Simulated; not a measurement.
Run report: TaO$_{3}$, single-point calculation

TaO$_{3}$ (Pm-3m, 4 atoms in the cell), computed with DFT PBEsol, scalar-relativistic, plane waves, PAW, spin-polarised.

The structure derives from a Materials Project entry. Figures and captions count atoms from 1; the log counts them from 0 in places.

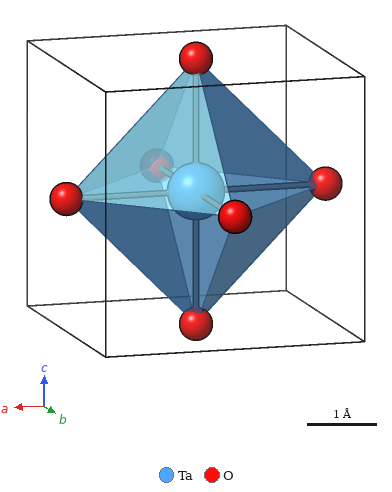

*The structure as given in the input (polyhedral view of the cell of the calculation, seen at an oblique angle; polyhedra are completed across the faces of the cell). An atom can appear more than once, as a periodic image.*

Input file
```yaml
crystal:
  lattice:
    - [3.96034437, 0.0, 0.0]
    - [0.0, 3.96034437, 0.0]
    - [0.0, 0.0, 3.96034437]
  atoms:
    - { symbol: Ta, position: [0.5, 0.5, 0.5] }
    - { symbol: O, position: [0.0, 0.5, 0.5], spin: 1.0 }
    - { symbol: O, position: [0.5, 0.5, 0.0], spin: 1.0 }
    - { symbol: O, position: [0.5, 0.0, 0.5], spin: 1.0 }
basis:
  ecutwfc: 420
kpoints:
  mp_grid: { grid: [4, 4, 4] }
hamiltonian:
  xc: pbesol
scf:
  occupations: { method: gaussian, width: 0.1 }
  lower_state_search: "off"
output:
  forces: true
  stress: true
  eigenvalues: true
  populations: true
magnetization:
  spin_polarized: true
```

Command:
```bash
dft run input.yaml --threads 2 --pin off --max-ram 5120MiB --backend cpu --events-out ev --progress --plain --runs-dir out
```

Log
```
Engine: dft, aarch64-unknown-linux-gnu
Pseudopotentials: kind: paw
Pseudopotential: Ta, paw, valence charge 13, recommended cutoff 420 eV (normal), Ta.paw
Pseudopotential: O, paw, valence charge 6, recommended cutoff 420 eV (normal), O.paw
Functional definition: PBEsol
  exchange = pbesol_x
  correlation = pbesol_c
Crystal: 4 atoms, lattice volume = 62.115 Å³
Basis set: ecut = 420 eV, 1213 PW (Γ), exchange–correlation on 54×54×54 points (8 copies of the dense FFT grid, shifted against one another)
Bands: 21, of which v1, the nominal top of the filled ones, is band 16 counted from 1 (15 counted from 0)
Symmetry: 48 space group operations
Space group: Pm-3m (ITA 221), of the structure as read, at distance tolerance 4.0e-5 Å
Magnetic group: BNS 221.92 (UNI 1594), of the structure as read, at distance tolerance 4.0e-5 Å
k-points: 10 of 64
Non-local potential: Ta, projectors of the file, l = 0: 3, l = 1: 2, l = 2: 2, l = 3: 1
Non-local potential: O, projectors of the file, l = 0: 2, l = 1: 2, l = 2: 1
PAW form: soft (Blöchl's): semilocal exchange-correlation on the pseudo side does not see the compensation charge
PAW frozen core: Ta, regenerated for the run's functional, and the local potential with it (the file was generated under x = pbe(κ = 0.804, μ = 0.2195149727645171), c = pbe(β = 0.06672455060314922))
PAW frozen core: O, regenerated for the run's functional, and the local potential with it (the file was generated under x = pbe(κ = 0.804, μ = 0.2195149727645171), c = pbe(β = 0.06672455060314922))
PAW one-centre angular grid: Ta, 590 points (default); XC on 64 Gauss nodes
PAW one-centre angular grid: O, 110 points (default); XC on 64 Gauss nodes
Initial density: superposition of atomic densities (chi_scale 0.1, normalization cell, long waves kept (reshape's long-wave potential 0.00 eV rms))
Starting moments: Σ|m| = 3 μB on 3 of 4 sites
Initial wavefunctions: pseudopotential atomic-orbital guess
Functional: x = pbesol(κ = 0.804, μ = 0.12345679012345678), c = pbesol(β = 0.046)
SCF iter   1: F=—  HF=-11490.211842 eV  |F-HF|=—  |Δ(HF+E_count)|=         —  Δρ=5.36e-2 (↑3.53e-2 ↓5.36e-2)  dr2=1.16e0  dr2_m=7.83e-1  M=1.000 μB ∫|m|=1.484 μB  β_m=0.30  ethr=3.10e-3  ⟨swp⟩=5.5  Hψ=1970  notcnv=0
preconditioner: auto → Kerker (q_TF=auto, 2.430 Å⁻¹)  [metal: Δε(μ)=0.105 eV  Ē_g=12.256 eV  σ=0.100 eV  W_gap=0.49  n_scr=18 (ndim 8)  ℏωp=22.6 eV  f_vac=0.131  D(μ)=3.57/eV (n_scr^D=32)]
spin=Collinear: Kerker preconditioning applied to the charge; magnetization (m = ρ↑ − ρ↓) channel mixes plain (no charge-response kernel on spin).
SCF iter   2: F=—  HF=-11490.289482 eV  |F-HF|=—  |Δ(HF+E_count)|=   7.76e-2  Δρ=3.84e-2 (↑2.74e-2 ↓3.84e-2)  dr2=7.06e-1  dr2_m=4.16e-1  M=1.000 μB ∫|m|=1.423 μB  β_m=0.30  ethr=3.10e-3  ⟨swp⟩=1.1  Hψ=582  notcnv=0  defer=1
SCF iter   3: F=—  HF=-11490.196731 eV  |F-HF|=—  |Δ(HF+E_count)|=   9.28e-2  Δρ=2.20e-2 (↑2.20e-2 ↓1.86e-2)  dr2=8.03e-2  dr2_m=2.22e-1  M=1.000 μB ∫|m|=1.368 μB  β_m=0.30  ethr=2.28e-3  ⟨swp⟩=2.5  Hψ=741  notcnv=0  defer=6
SCF iter   4: F=—  HF=-11490.239330 eV  |F-HF|=—  |Δ(HF+E_count)|=   4.26e-2  Δρ=1.53e-2 (↑1.44e-2 ↓1.53e-2)  dr2=3.07e-2  dr2_m=1.20e-1  M=1.000 μB ∫|m|=1.326 μB  β_m=0.30  ethr=2.59e-4  ⟨swp⟩=1.4  Hψ=582  notcnv=0  defer=19
SCF iter   5: F=—  HF=-11490.267375 eV  |F-HF|=—  |Δ(HF+E_count)|=   2.80e-2  Δρ=1.13e-2 (↑1.06e-2 ↓1.13e-2)  dr2=1.90e-2  dr2_m=6.51e-2  M=1.000 μB ∫|m|=1.299 μB  β_m=0.30  ethr=9.90e-5  ⟨swp⟩=1.0  Hψ=408  notcnv=0  defer=20
SCF iter   6: F=—  HF=-11490.290412 eV  |F-HF|=—  |Δ(HF+E_count)|=   2.30e-2  Δρ=8.12e-3 (↑7.88e-3 ↓8.12e-3)  dr2=1.99e-3  dr2_m=3.56e-2  M=1.000 μB ∫|m|=1.279 μB  β_m=0.30  ethr=6.14e-5  ⟨swp⟩=2.2  Hψ=615  notcnv=0  defer=20
SCF iter   7: F=—  HF=-11490.299629 eV  |F-HF|=—  |Δ(HF+E_count)|=   9.22e-3  Δρ=6.12e-3 (↑5.80e-3 ↓6.12e-3)  dr2=1.18e-3  dr2_m=1.97e-2  M=1.000 μB ∫|m|=1.263 μB  β_m=0.30  ethr=6.43e-6  ⟨swp⟩=2.3  Hψ=568  notcnv=0  defer=20
Mixer restart at iter 7: flushing history
spin-set hold released at iteration 7 (site moments contracting): the magnetisation degrees of freedom join the quasi-Newton model from the next iteration; the mixer history was flushed
SCF iter   8: F=—  HF=-11490.304720 eV  |F-HF|=—  |Δ(HF+E_count)|=   5.09e-3  Δρ=4.57e-3 (↑4.36e-3 ↓4.57e-3)  dr2=8.09e-4  dr2_m=1.11e-2  M=1.000 μB ∫|m|=1.251 μB  β_m=0.65  ethr=3.80e-6  ⟨swp⟩=2.2  Hψ=537  notcnv=0  defer=20
SCF iter   9: F=—  HF=-11490.313081 eV  |F-HF|=—  |Δ(HF+E_count)|=   8.36e-3  Δρ=4.04e-4 (↑3.94e-4 ↓4.04e-4)  dr2=1.16e-4  dr2_m=7.79e-5  M=0.994 μB ∫|m|=1.204 μB  β_m=0.82  ethr=2.61e-6  ⟨swp⟩=2.7  Hψ=745  notcnv=0  defer=20
SCF iter  10: F=—  HF=-11490.313800 eV  |F-HF|=—  |Δ(HF+E_count)|=   7.19e-4  Δρ=1.38e-4 (↑1.38e-4 ↓1.14e-4)  dr2=4.36e-5  dr2_m=5.00e-6  M=0.992 μB ∫|m|=1.196 μB  β_m=0.91  ethr=3.75e-7  ⟨swp⟩=2.0  Hψ=656  notcnv=0  defer=20
SCF iter  11: F=—  HF=-11490.312995 eV  |F-HF|=—  |Δ(HF+E_count)|=   8.05e-4  Δρ=6.70e-5 (↑6.70e-5 ↓3.94e-5)  dr2=1.14e-5  dr2_m=3.59e-7  M=0.991 μB ∫|m|=1.193 μB  β_m=0.96  ethr=1.41e-7  ⟨swp⟩=2.1  Hψ=664  notcnv=0  defer=20
SCF iter  12: F=—  HF=-11490.313029 eV  |F-HF|=—  |Δ(HF+E_count)|=   3.37e-5  Δρ=6.88e-5 (↑4.49e-5 ↓6.88e-5)  dr2=7.61e-6  dr2_m=1.06e-7  M=0.991 μB ∫|m|=1.193 μB  β_m=0.83  ethr=3.68e-8  ⟨swp⟩=2.0  Hψ=629  notcnv=0  defer=20
SCF iter  13: F=—  HF=-11490.313034 eV  |F-HF|=—  |Δ(HF+E_count)|=   4.92e-6  Δρ=1.24e-5 (↑1.24e-5 ↓1.22e-5)  dr2=1.17e-7  dr2_m=5.20e-8  M=0.991 μB ∫|m|=1.193 μB  β_m=0.91  ethr=2.45e-8  ⟨swp⟩=2.1  Hψ=569  notcnv=0  defer=20
SCF iter  14: F=-11490.313034 eV  HF=-11490.313034 eV  |F-HF|=2.74e-8  |Δ(HF+E_count)|=   1.54e-7  Δρ=2.38e-6 (↑2.38e-6 ↓2.32e-6)  dr2=1.25e-8  dr2_m=3.90e-10  M=0.991 μB ∫|m|=1.194 μB  ethr=3.23e-10  ⟨swp⟩=9.2  Hψ=1678  notcnv=0
SCF 1 converged in 14 iterations: F = -11490.313034 eV  dr2 = 1.25e-8
  greatest PAW one-centre occupation: 1.000 electrons in one spin orbital (limit 2), on the Ta atom at site 0 (counted from 0), in its partial waves of l = 0
```

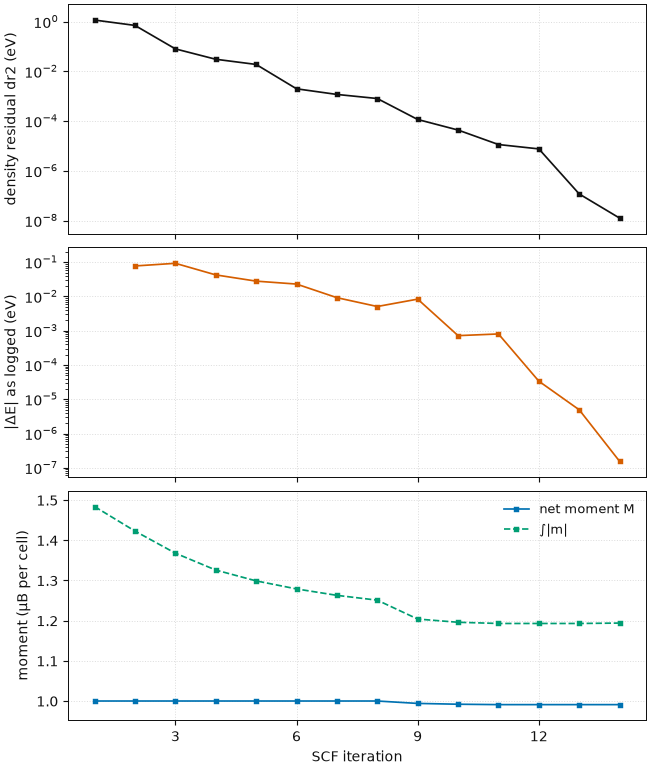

*Convergence of the self-consistent field: density residual dr2, size of the energy change and magnetic moment against the SCF iteration.*

The residual falls at every step. The net moment stays at 1.0 μB per cell.

```
SCF converged after 14 iterations
Magnetization: 0.9915 μB (15.9957 up, 15.0043 down)
Absolute magnetization: 1.1935 μB (∫|ρ↑−ρ↓|, with the PAW one-centre terms)
Spin contamination: 0.0073 ħ² per cell (⟨S²⟩ above its minimum at these occupations)
Per-site moments (μB) at R_I (Å): [(-0.043041717730622125, 0.8168210263125001), (0.32305688046019615, 0.8168210263125001), (0.32305688046019615, 0.8168210263125001), (0.3230568804601963, 0.8168210263125001)]
Free energy (F): -11490.313034 eV
Harris-Foulkes:  -11490.313034 eV  (|F-HF|=2.74e-8)
Internal energy: -11490.294473 eV  (E = F + TS)
E sigma→0 (E₀):  -11490.303754 eV
Entropy (-TS):   -0.018561 eV (-4.640 meV/atom)
Fermi energy:    3.986811 eV
--- Per-component energies (eV) ---
  E_band       = -351.769598
  E_kinetic    = 878.589728
  E_local      = -2572.080365  (includes V_loc(G=0)·N_el)
  E_nonlocal   = 162.132100
  E_hartree    = 939.052985
  E_xc         = -430.368764
  E_vxc        = -477.256576  (∫ρ·V_xc dr)
  E_paw        = -8728.773002  (= ΣΔE_a)
  E_vpaw       = -221.262668  (= ΣTr[D̂ρ^β])
  E_aug_tail   = 0.007218  (compensation charges beyond the density's cutoff)
  E_ewald      = -1739.173883
  E_core_change = 0.319510  (= ΣΔE_core)
  E_smearing   = -0.018561  (= −TS)
  E_closure    = -0.000000  (closes the sum)
  Σ components = -11490.313034   (vs F -11490.313034, Δ=0.00e0)
--- Forces (eV/Å), atoms counted from 1 ---
  atom   1  Ta     0.00000000    -0.00000000     0.00000000
  atom   2  O      0.00000000     0.00000000     0.00000000
  atom   3  O      0.00000000    -0.00000000    -0.00000000
  atom   4  O      0.00000000    -0.00000000    -0.00000000
  max |Σ_I F_I| component: 6.97e-29 eV/Å
--- Stress (GPa, compression-positive) ---
       -4.643090       0.000000       0.000000
       -0.000000      -4.643090       0.000000
        0.000000       0.000000      -4.643090
  P = ⅓ Tr σ = -4.6431 GPa (-46.431 kbar)
--- Band table (eV; the first three rows and the last of 20) ---
  k-point 0 ↑: bands = ["-63.1196", "-29.6510", "-29.6510", "-29.6510", "-13.6095", "-12.9337", "-12.9337", "1.5135", "1.5135", "1.5135", "2.9172", "2.9172", "2.9172", "3.2139", "3.2139", "3.2139", "6.8490", "6.8490", "6.8490", "10.6620", "11.2506"]
  k-point 1 ↑: bands = ["-63.1194", "-29.7017", "-29.6490", "-29.6490", "-13.4429", "-12.9259", "-12.5338", "0.1523", "1.4884", "1.4884", "2.2355", "2.3117", "2.3117", "2.8041", "3.1378", "3.1378", "6.8807", "8.1602", "8.1602", "11.2649", "11.4563"]
  k-point 2 ↑: bands = ["-63.1192", "-29.7515", "-29.6471", "-29.6471", "-13.3685", "-12.9182", "-11.9478", "-1.4423", "1.4033", "1.4033", "1.8965", "1.9063", "1.9063", "2.6932", "3.1362", "3.1362", "6.9129", "9.3590", "9.3590", "11.2781", "12.8636"]
  k-point 9 ↓: bands = ["-63.1599", "-29.7926", "-29.7926", "-29.7926", "-11.3404", "-11.3404", "-11.3404", "-1.2517", "-1.2517", "-1.1943", "0.1644", "0.1644", "0.1644", "4.5960", "4.5960", "4.5960", "11.0091", "11.0091", "11.0091", "13.4860", "17.2559"]
--- Löwdin populations: 4 sites ---
  site symbol       q [e]    m [muB]
     0     Ta     11.2557    -0.1376
     1      O      6.5378     0.3786
     2      O      6.5378     0.3786
     3      O      6.5378     0.3786
  spilling = 0.004224 (of n_electrons = 31.000000)
```

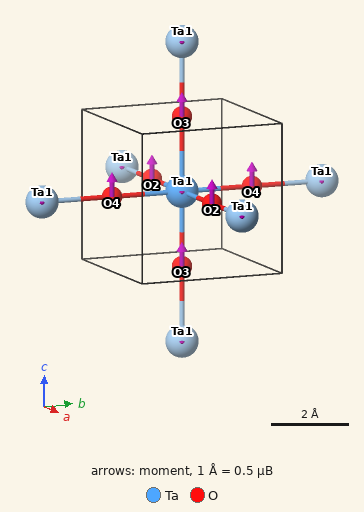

*Magnetic moments of the sites as pink arrows (ball-and-stick view of the cell of the calculation, seen slightly off an axis; neighbours outside the cell are drawn fainter; atoms are numbered from 1 in the order of the input); small moments hardly show. The run is collinear, so the axis drawn is arbitrary.*

Site moments: all 3 O atoms (0.32 μB). They are counted near the atoms and needn't add up to the moment of the cell.

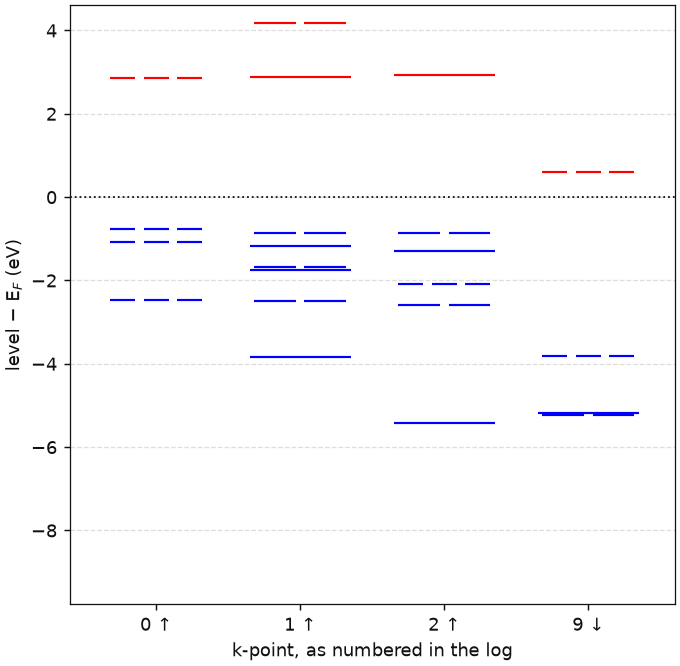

*Kohn–Sham levels near the Fermi level (dotted) at the few k-points that the log prints; levels within 0.02 eV of each other stand side by side.*

The system is metallic on the full mesh.

Key numbers

```json
{"quantity": "outcome", "value": "converged"}
{"quantity": "space group (tolerance 0.01 Å)", "value": "Pm-3m (221)"}
{"quantity": "electrons treated", "value": "31"}
{"quantity": "free energy", "value": "−11490.3130 eV"}
{"quantity": "Fermi energy", "value": "3.987 eV"}
{"quantity": "gap on the k-point mesh", "value": "none (metallic)"}
{"quantity": "net moment of the cell", "value": "0.99 μB"}
{"quantity": "integrated absolute moment", "value": "1.19 μB"}
{"quantity": "pressure", "value": "−4.64 GPa"}
{"quantity": "largest force (length of the vector)", "value": "under 0.001 eV/Å"}
{"quantity": "hardware", "value": "2 threads of Arm Neoverse V1, 24 GiB of memory available, shared host"}
{"quantity": "wall time", "value": "1.7 s (CPU time 3 s)"}
{"quantity": "peak memory", "value": "0.3 GiB"}
```

Notes

Spin–orbit coupling is left out, which matters for Ta.
